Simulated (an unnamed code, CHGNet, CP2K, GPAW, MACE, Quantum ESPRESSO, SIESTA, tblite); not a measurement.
# How far do other methods lie from plane waves? Void in ZrH (64 atoms)

Aim: forces, pressure of void in ZrH (64 atoms) at one geometry, from other programs and methods, against plane-wave PBE.

Results are calculated, not measured.

### Step 1. The structure

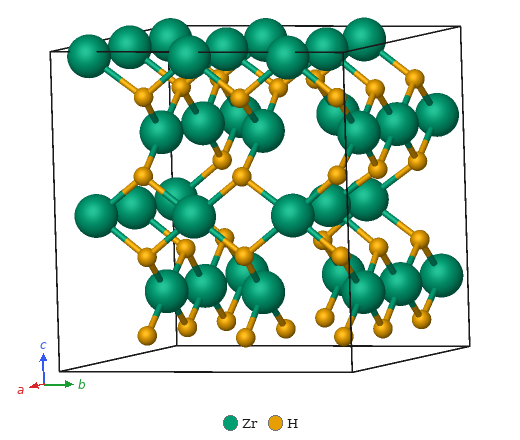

The cell (zirconium teal, hydrogen orange).

The cell holds 64 atoms (32 Zr and 32 H), with edges of 9.73, 9.73 and 9.90 Å. Recipe: P4_2/mmc (COD entry) ZrH (cell 3.243, 3.243, 4.948, 90, 90, 90), 3 x 3 x 2 conventional cells, the 4 Zr, 4 H nearest the centre removed; not relaxed, displaced by a Gaussian of 0.02 Å. Then every atom was moved at random, 0.03 Å r.m.s. a Cartesian component (hydrogen 0.6 of that). The density is 5.23 g/cm³.

### Step 2. The reference input

Quantum ESPRESSO 7.5: Kohn-Sham DFT, PBE, SSSP efficiency 1.3.0 pseudopotentials, plane waves. Its input, pw.in:

```
&control
  calculation = 'scf'
  pseudo_dir = './pseudo'
  outdir = './tmp'
  disk_io = 'none'
  tprnfor = .true.
  tstress = .true.
/
&system
  ibrav = 0
  nat = 64
  ntyp = 2
  ecutwfc = 45
  ecutrho = 360
  nosym = .true.
  occupations = 'smearing'
  smearing = 'fd'
  degauss = 0.003675
/
&electrons
  conv_thr = 3.2e-07
  electron_maxstep = 100
  mixing_beta = 0.2
  mixing_mode = 'local-TF'
  diagonalization = 'david'
/
ATOMIC_SPECIES
Zr 91.224 Zr.upf
H 1.008 H.upf
CELL_PARAMETERS angstrom
9.72840 0.00000 0.00000
0.00000 9.72840 0.00000
0.00000 0.00000 9.89600
ATOMIC_POSITIONS crystal
Zr 0.00108 0.15860 0.00074
Zr 0.17021 0.00510 0.24977
H 0.99916 0.99909 0.37764
H 0.99966 0.00076 0.12661
[... 58 atom lines left out ...]
Zr 0.82648 0.67469 0.75467
H 0.67124 0.66921 0.87658
K_POINTS gamma
```

```console
$ OMP_NUM_THREADS=1 mpirun -np 2 pw.x -in pw.in > output.txt
```

Run time: 2.5 min. Hardware: 2 MPI ranks of Arm Neoverse V1, shared host; peak memory 2 GiB; 5 min of CPU time.

It converged with an r.m.s. force component of 0.39 eV/Å and a pressure of -1.5 GPa.

### Step 3. The other programs

- CHGNet: machine-learned potential, published weights.
- CP2K 2026.2: Gaussian basis with GTH pseudopotentials and a plane-wave density; labels give functional, basis (MOLOPT sets; SR short-range, UZH the newer set with its own potentials), grid cutoff/relative cutoff and solver (OT: orbital transformation; TRS4, TC2, SIGN: linear-scaling purification with its sparsity filter), or its built-in tight binding.
- MACE: machine-learned potential, published weights.
- Quantum ESPRESSO 7.5: plane waves; labels (QE) give functional, pseudopotential set and cutoffs of waves/density.
- SIESTA 5.4.2: numerical atomic orbitals, whose automatically made sets are far from complete, with PseudoDojo norm-conserving potentials that we converted to its format (checked against plane waves on the same files for H, C, O, Si, Ge and Ca alone); labels give functional, basis size, energy shift and mesh cutoff.
- tblite 0.8.0: extended tight binding, driven from Python.

All use the same cell and atoms, and the electronic-structure runs the same k-mesh.

### Step 4. All runs compared

Differences are against the reference: forces as r.m.s. over components, share as that over the reference's r.m.s. force, slope as the fitted ratio of a run's forces to the reference's.

```
                                                                     run  Δ force, r.m.s. (meV/Å)  share (%)  slope  Δ pressure (GPa)  cores  CPU time  memory (GiB)
                                                               reference                        -          -      -                 -      2     5 min           2.0
                                                  CHGNet r2SCAN potential                      273       70.6  0.323            -0.789      1         -             -
                     CP2K LDA, DZVP-MOLOPT-SR, 600/50 Ry, diagonalisation                     56.4       14.6  0.943             -5.63      2         -             -
                  CP2K PBE+D3, DZVP-MOLOPT-SR, 600/50 Ry, diagonalisation                     18.6       4.79  0.999             -3.54      2         -             -
            CP2K PBE, DZVP-MOLOPT-SR, 300/50 Ry, diagonalisation (coarse)                     14.0       3.61  1.004            -0.505      2         -             -
            CP2K PBE, DZVP-MOLOPT-SR, 420/50 Ry, diagonalisation (coarse)                     13.9        3.6  1.003            -0.505      2         -             -
            CP2K PBE, DZVP-MOLOPT-SR, 600/30 Ry, diagonalisation (coarse)                     14.5       3.74  0.999            -0.504      2         -             -
                     CP2K PBE, DZVP-MOLOPT-SR, 600/50 Ry, diagonalisation                     13.9       3.60  1.003            -0.505      2         -             -
             CP2K PBE, SZV-MOLOPT-SR, 600/50 Ry, diagonalisation (coarse)                      208       53.8  0.839             -7.36      1         -             -
           CP2K PBE, TZV2P-MOLOPT (SR for Zr), 600/50 Ry, diagonalisation                     4.71       1.22  1.005             0.065      4         -             -
CP2K r2SCAN, SCAN potentials, DZVP-UZH(SCAN), 800/50 Ry, diagonalisation                     41.6       10.8  1.072             0.792      4         -             -
                                              MACE MP-0b2 small potential                      204       52.7  0.775              2.97      1         -             -
                                             MACE MP-0b3 medium potential                      182       47.1  0.743              1.27      1         -             -
                                             QE PBE, gbrv-1.5, 40/200 Ry                    0.832      0.215  0.999            0.0533      2   3.4 min          0.96
                                    QE PBE, sg15-1.2, 60/240 Ry (coarse)                     1.79      0.462  1.002            0.0203      4   7.5 min           1.1
                              SIESTA PBE, DZP, shift 0.01 Ry, mesh 200 Ry                     14.5       3.75  1.015             -1.57      1         -             -
                              SIESTA PBE, DZP, shift 0.01 Ry, mesh 300 Ry                     14.4       3.72  1.015             -1.56      2         -             -
                              SIESTA PBE, DZP, shift 0.02 Ry, mesh 300 Ry                     33.9       8.76  0.962             -3.69      1         -             -
                     SIESTA PBE, SZP, shift 0.01 Ry, mesh 300 Ry (coarse)                     45.5       11.8  1.056            -0.576      1         -             -
                           SIESTA PBEsol, DZP, shift 0.01 Ry, mesh 300 Ry                     34.9       9.01  0.987             -4.70      2         -             -
                                                          tblite GFN1-xTB                      268       69.3  0.655              12.6      1         -             -
```

Rows marked coarse were listed beforehand as settings not expected to be converged; some can still land near the reference.

Runs without a result: GPAW PBE, LCAO dzp, h 0.2 Å (cut off at its time limit); CP2K GFN1-xTB, diagonalisation (not converged); GPAW PBE, LCAO szp(dzp), h 0.2 Å (cut off at its time limit); GPAW PBE, LCAO dzp, h 0.2 Å, other mixer settings (cut off at its time limit); GPAW PBE, LCAO dzp, h 0.22 Å (cut off at its time limit).

CPU time is summed over cores on shared hosts, so it is rough.

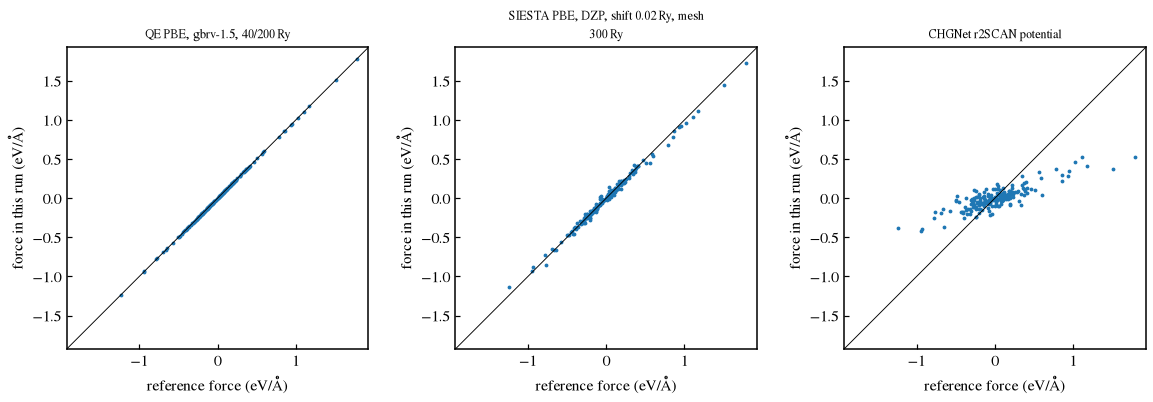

Force components against those of the reference; the line marks equality.

### Step 5. Findings

Forces lie from 0.21 % (QE PBE, gbrv-1.5, 40/200 Ry) to 71 % (CHGNet r2SCAN potential) of the reference's r.m.s. force of 0.39 eV/Å away from it. Other PBE runs on plane waves or a grid: QE PBE, gbrv-1.5, 40/200 Ry 0.21 % of the r.m.s. force; the reference has errors of its own, so differences under a few per cent don't tell which side is nearer the exact PBE result. The PBE runs in local orbitals, coarse settings apart, differ by 1.2 % (CP2K PBE, TZV2P-MOLOPT (SR for Zr), 600/50 Ry, diagonalisation) to 8.8 % (SIESTA PBE, DZP, shift 0.02 Ry, mesh 300 Ry); basis, grid and potentials can all enter. Tight binding differs by 69 % (tblite GFN1-xTB); it is another model, with fitted parameters of its own, and the xTB methods hold dispersion.

Machine-learned potentials differ by 47 % (MACE MP-0b3 medium potential) to 71 % (CHGNet r2SCAN potential); they were trained on other programs' data, some at another functional. The reference samples few k-points for this cell, and its sampling error, which other DFT runs on the same mesh share, can be part of so large a difference. Among those trained on PBE data the slope goes as low as 0.74, with a correlation of 0.88, so directions differ as well as sizes. Rows with another functional or a dispersion term differ by 4.8 % (CP2K PBE+D3, DZVP-MOLOPT-SR, 600/50 Ry, diagonalisation) to 15 % (CP2K LDA, DZVP-MOLOPT-SR, 600/50 Ry, diagonalisation), which mixes the change of model with differences of basis and potentials, some of them made for another functional. Runs with settings chosen to be coarse differ by 0.46 % (QE PBE, sg15-1.2, 60/240 Ry) to 54 % (CP2K PBE, SZV-MOLOPT-SR, 600/50 Ry, diagonalisation), their programs' other errors included. From CP2K PBE, DZVP-MOLOPT-SR, 300/50 Ry, diagonalisation to the finer CP2K PBE, DZVP-MOLOPT-SR, 600/50 Ry, diagonalisation the share goes from 3.61 to 3.60 %, so the grid isn't what parts these runs from the reference. From SIESTA PBE, DZP, shift 0.01 Ry, mesh 200 Ry to the finer SIESTA PBE, DZP, shift 0.01 Ry, mesh 300 Ry the share goes from 3.75 to 3.72 %, so the grid isn't what parts these runs from the reference. Pressures at PBE, coarse settings apart, lie -3.69 to +0.07 GPa from the reference's.

Caveats: Periodic xTB results under one method name differ between programs and library versions. The reference's pressure holds the uncorrected Pulay stress of its 45 Ry basis, so small pressure differences may be the reference's own error. Machine-learned potentials mimic data converged in k, so the reference's own k-point error enters their differences. The runs have no spin polarisation, so any moments at edges, vacancies or dangling bonds can't form. The electronic-structure runs sample only Γ, in a cell whose shortest periodic width is 10 Å, which is coarse for a cell with partly filled levels. The reference's pressure of -1.5 GPa reflects the volume that the recipe set, positions that aren't this level's minimum and the coarse k-sampling. The reference's 45/360 Ry lie under the cutoffs that SSSP recommends for H (60/480 Ry). Where levels are smeared, the DFT runs use Fermi–Dirac occupations at 580 K (0.05 eV), and energies are free energies. The atoms were displaced at random, and shares hang on the size of the forces that this gives. The reference's cutoffs and mesh weren't converged further here.

[Logs are printed without paths, hosts, clocks, repeated set-up lines and the standing remarks that a program may print on its own settings, such as how far it seeks lower states.]

[Hosts, paths, dates, database ids (printed as entryN), source tags and the programs' standing remarks are cut or masked in the printed files.]

[Cells were taken only where this reference lay near another plane-wave run.]
